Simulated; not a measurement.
# HgS (P3_221): converging the G0W0 gap, part 2 of 2

How do accuracy and time trade against each other in G0W0 on HgS (P3_221)?

G0W0 on PBE, plane waves, PAW. Known limits of the many-body steps: not at the basis limit; no spin-orbit coupling.

So far. Step 4 (985 empty bands, screening to 190 eV): Against the run with 6×6×2 mesh, 457 empty bands, screening to 114 eV, the gap moves by +0.011 eV.

## 5. Changing the frequency model: 6×6×2 mesh, 457 empty bands, screening to 114 eV, plasmon pole

A plasmon pole stands in for the full frequency dependence of the screening; this run shows what that costs in accuracy. Bands and cutoff differ from the step before, so it is read against an earlier run that matches them.

Contents of input.yaml:

```yaml
crystal:
  lattice:
    - [4.4307081365, 0.0, 0.0]
    - [-2.2153540683, 3.837105803, 0.0]
    - [0.0, 0.0, 9.745591]
  atoms:
    - { symbol: Hg, position: [0.24155, 0.0, 0.66666667] }
    - { symbol: Hg, position: [0.75845, 0.75845, 0.0] }
    - { symbol: Hg, position: [0.0, 0.24155, 0.33333333] }
    - { symbol: S, position: [0.543488, 0.0, 0.16666667] }
    - { symbol: S, position: [0.456512, 0.456512, 0.5] }
    - { symbol: S, position: [0.0, 0.543488, 0.83333333] }
kpoints:
  mp_grid: { grid: [6, 6, 2] }
hamiltonian:
  xc: pbe
scf:
  occupations: { method: fixed }
gw:
  n_empty_bands: 457
  ecut_chi: 114
  qp_bands: [v2, c2]
  qp_kpoints: band_edges
  screening: { model: godby_needs }
```

The run is started by

```bash
$ dft run input.yaml --threads 3 --pin off --max-ram 64512MiB --backend cuda --events-out ev --progress --plain --runs-dir out --devices 1 --max-vram 24GiB  # rebuilt from the run's record
```

Numbers of over 12 decimals in the logs are rounded to 6 here.

The program printed:

```text
GPUs: using 1 of 1 available (devices: 1).
[...]
GPU FFT provider: cuFFT
GPU libraries: cuBLAS 13.8.2, cuFFT 12.4.0, cuSOLVER 12.3.4
Crystal: 6 atoms, lattice volume = 165.686 Å³
Basis set: ecut = 420 eV, 3267 PW (Γ)
Bands: 47, of which v1, the nominal top of the filled ones, is band 39 counted from 1 (38 counted from 0)
Symmetry: 6 space group operations
[...]
k-points: 14 of 72 (time reversal used)
[...]
1    41      8.9604   -13.1450    -3.3075   -16.9192  0.7961     9.4282     9.4271  root
[...]
13    38      5.1984   -18.0885     2.6962   -14.5832  0.7761     4.3843     4.3894  root
    13    39      5.9864   -18.9958     2.3408   -15.9498  0.7811     5.2780     5.2813  root
    13    40      9.5588   -10.7720    -3.6352   -14.9242  0.7992    10.0773    10.0758  root
    13    41      9.9224   -11.8559    -3.8549   -16.3139  0.7931    10.5277    10.5255  root
[key lines of the parts left out:]
SCF converged after 6 iterations
Free energy (F): -44147.461770 eV
Fermi energy:    6.485242 eV
```

It took 45 s on 1 × NVIDIA H100 80GB HBM3 (shared by 3 runs) with 3 threads of AMD EPYC 7R13 (Zen 3), shared host; peak memory 3 GiB.

This step gave:

| Item | Value |
| --- | --- |
| bands summed | 496 |
| plasmon-pole fit frequency | 25.48 eV |
| RPA ε∞ on this mesh (eigenvalues) | 5.538, 5.538, 7.731 |
| plane waves in the screening matrix | 461 |
| G0W0 gap on the mesh | 2.735 eV |
| k of the valence top | 0, 0, -0.5 |
| k of the conduction bottom | 0, 0, 0 |
| starting gap on the mesh | 1.697 eV |
| least direct G0W0 gap on the computed points | 2.742 eV |

Against the run with 6×6×2 mesh, 457 empty bands, screening to 114 eV, the gap moves by +0.08 eV.

## 6. Changing the files: 6×6×2 mesh, 457 empty bands, screening to 114 eV, hard PAW files

Other atomic data (hard PAW) test the pseudisation: the cutoff goes from 420 to 690 eV, with the same valence electrons.

input.yaml: that of step 5 with these lines changed.

```diff
@@ -16,2 +16,3 @@
   xc: pbe
+  pseudopotentials: { kind: paw, source: dft }
 scf:
@@ -23,2 +24,2 @@
   qp_kpoints: band_edges
-  screening: { model: godby_needs }
+  screening: { model: contour_deformation }
```

The program printed:

```text
GPUs: using 1 of 1 available (devices: 1).
[...]
GPU FFT provider: cuFFT
GPU libraries: cuBLAS 13.8.2, cuFFT 12.4.0, cuSOLVER 12.3.4
Crystal: 6 atoms, lattice volume = 165.686 Å³
Basis set: ecut = 690 eV, 6845 PW (Γ)
Bands: 47, of which v1, the nominal top of the filled ones, is band 39 counted from 1 (38 counted from 0)
Symmetry: 6 space group operations
[...]
k-points: 14 of 72 (time reversal used)
[...]
1    41      8.9779   -13.1392    -3.3638   -16.9091  0.7663     9.3864     9.3840  root
[...]
13    38      5.2166   -18.0820     2.8254   -14.5752  0.7108     4.5169     4.5353  root
    13    39      6.0040   -18.9851     2.3730   -15.9366  0.7346     5.3174     5.3286  root
    13    40      9.5756   -10.7684    -3.7047   -14.9171  0.7657    10.0229    10.0196  root
    13    41      9.9379   -11.8525    -3.9503   -16.3051  0.7544    10.4455    10.4402  root
[key lines of the parts left out:]
SCF converged after 8 iterations
Free energy (F): -44249.893018 eV
Fermi energy:    6.503199 eV
```

Elapsed: 67 s, on 1 × NVIDIA H100 80GB HBM3 (shared by 3 runs) with 3 threads; peak memory 2.6 GiB; 1.8 min of CPU time.

This step gave:

| Quantity | Value |
| --- | --- |
| bands summed | 496 |
| RPA ε∞ on this mesh (eigenvalues) | 5.538, 5.538, 7.737 |
| plane waves in the screening matrix | 461 |
| G0W0 gap on the mesh | 2.650 eV |
| k of the valence top | 0, 0, -0.5 |
| k of the conduction bottom | 0, 0, 0 |
| starting gap on the mesh | 1.697 eV |
| least direct G0W0 gap on the computed points | 2.654 eV |

Against the run with 6×6×2 mesh, 457 empty bands, screening to 114 eV, the gap moves by −0.007 eV.

## 7. The runs together

Times are wall times on 1 × NVIDIA H100 80GB HBM3 (shared by 3 runs) with 3 threads of AMD EPYC 7R13 (Zen 3), shared host, good to a factor of about two.

| mesh | files | frequency | bands summed | cutoff (eV) | start (eV) | G0W0 (eV) | time | host memory (GiB) |
| --- | --- | --- | --- | --- | --- | --- | --- | --- |
| 6×6×2 | default PAW | contour deformation | 200 | 57 | 1.697 | 2.625 | 12 s | 1.4 |
| 6×6×2 | default PAW | contour deformation | 496 | 114 | 1.697 | 2.657 | 36 s | 2.1 |
| 6×6×2 | default PAW | contour deformation | 1024 | 190 | 1.697 | 2.667 | 2.2 min | 4.0 |
| 6×6×2 | default PAW | plasmon pole | 496 | 114 | 1.697 | 2.735 | 45 s | 3.0 |
| 6×6×2 | hard PAW | contour deformation | 496 | 114 | 1.697 | 2.650 | 67 s | 2.6 |

The parts of the quasiparticle energy at the two band edges (eV; QP = start + Σx + Σc − Vxc):

| run | edge | start | Σx | Σc | Vxc | Z | QP |
| --- | --- | --- | --- | --- | --- | --- | --- |
| 200 bands | valence top | 6.49 | -20.02 | 2.85 | -16.88 | 0.74 | 6.19 |
| 200 bands | conduction bottom | 8.18 | -14.54 | -2.48 | -17.66 | 0.78 | 8.82 |
| 496 bands | valence top | 6.49 | -20.02 | 2.52 | -16.88 | 0.73 | 5.86 |
| 496 bands | conduction bottom | 8.18 | -14.54 | -2.78 | -17.66 | 0.77 | 8.52 |
| 1024 bands | valence top | 6.49 | -20.02 | 2.35 | -16.88 | 0.73 | 5.69 |
| 1024 bands | conduction bottom | 8.18 | -14.54 | -2.94 | -17.66 | 0.77 | 8.36 |

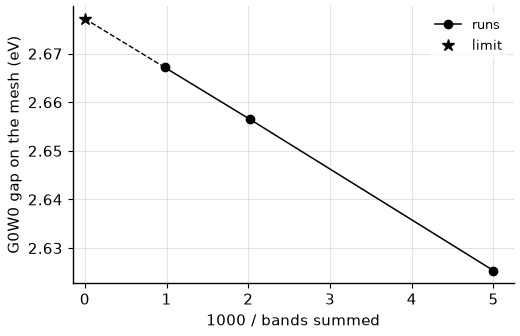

The gap against one over the number of bands; the dashed line carries the two highest rungs to the limit.

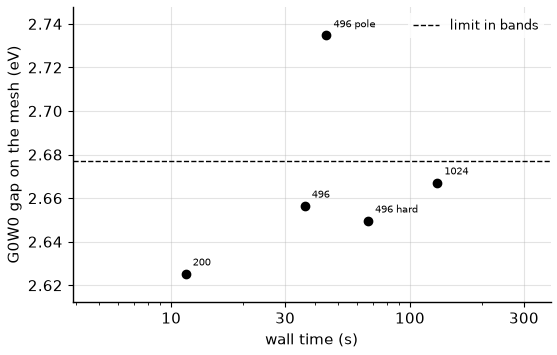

Result against wall time.

## 8. Summary of results

| Item | Value |
| --- | --- |
| 200 bands, 57 eV | 2.625 eV |
| 496 bands, 114 eV | 2.657 eV |
| 1024 bands, 190 eV | 2.667 eV |
| estimated limit in bands and cutoff | 2.68 eV |
| mesh and start | 6×6×2, PBE |

What this shows: A line in one over the bands through the two highest rungs gives 2.68 eV, +0.01 eV from the top rung; the pair below gives 2.68 eV, in fair agreement. The rungs stand 0.05 eV (200 bands), 0.02 eV (496 bands) and 0.01 eV (1024 bands) from it. From 200 to 1024 bands the gap moves by +0.04 eV while the time grows 11-fold. Σc changes by −0.50 eV at the valence top and −0.46 eV at the conduction bottom, so the levels themselves move more than the gap between them. The plasmon-pole model gives +0.08 eV against contour deformation, 8 % of the correction, and saved no time in this program. Hard PAW files move the gap by −0.01 eV at equal bands and cutoff, +0.0004 eV of it in the start. The cheapest rung within 0.1 eV of this estimate is that with 200 bands (12 s). The many-body steps are scalar-relativistic: spin-orbit coupling is not in them.

[Paths, hosts, dates, memory and timing lines, banners, echoed tables and standing remarks are left out of the program output.]

[Logs are printed without paths, hosts, clocks, repeated set-up lines and the standing remarks that a program may print on its own settings, such as how far it seeks lower states.]

[Runs of the session that timed out or met a known fault of the program may be left out.]

[Cells called generated may have been cut or substituted from an entry of the Crystallography Open Database or the Materials Project.]

[Hosts, paths, dates, database ids (printed as entryN), source tags and the programs' standing remarks are cut or masked in the printed files.]
